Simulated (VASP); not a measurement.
Consider GaAs.

```yaml
crystal:
  lattice:
    - [4.95610, 0.00000, 0.00000]
    - [0.00000, 5.26341, 0.00000]
    - [0.00000, 0.00000, 2.96967]
  atoms:
    - { symbol: As, position: [0.00000, 0.00000, 0.95242] }
    - { symbol: As, position: [0.50000, 0.50000, 0.45242] }
    - { symbol: Ga, position: [0.00000, 0.50000, 0.10206] }
    - { symbol: Ga, position: [0.50000, 0.00000, 0.60206] }
```

Space group Imm2; a structure from a database of computed crystals, not necessarily the ambient phase.

All numbers below come from Kohn-Sham DFT of a periodic cell, PBE, VASP PAW PBE potentials, gw, light in VASP.

> What will maps of the valence pseudo-density and electron localisation function show?

Ga–As (2.67 Å): ρ is about 0.33 e/Å³ halfway; the ELF is about 0.65 at the midpoint.

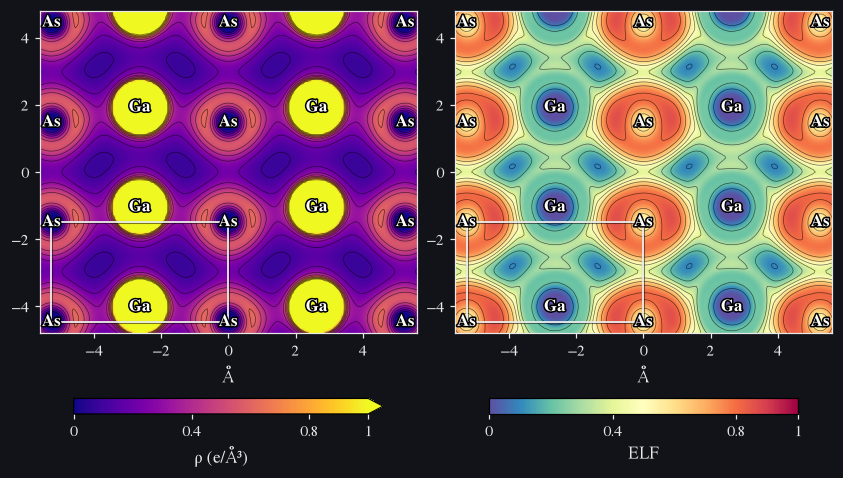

Computed valence pseudo-density and electron localisation function on the (100) plane of the conventional cell, in this order. 

The density is the valence pseudo-density of a PAW calculation; it isn't the true density close to the nuclei.

Timing: the PBE single point behind this (2 atoms in its input) needed 16 s on one MPI rank of Intel Xeon Platinum 8488C (Sapphire Rapids). Launch command: `mpirun -np 1 vasp_std > vasp.out`. The host was shared with other jobs, which can slow a run.
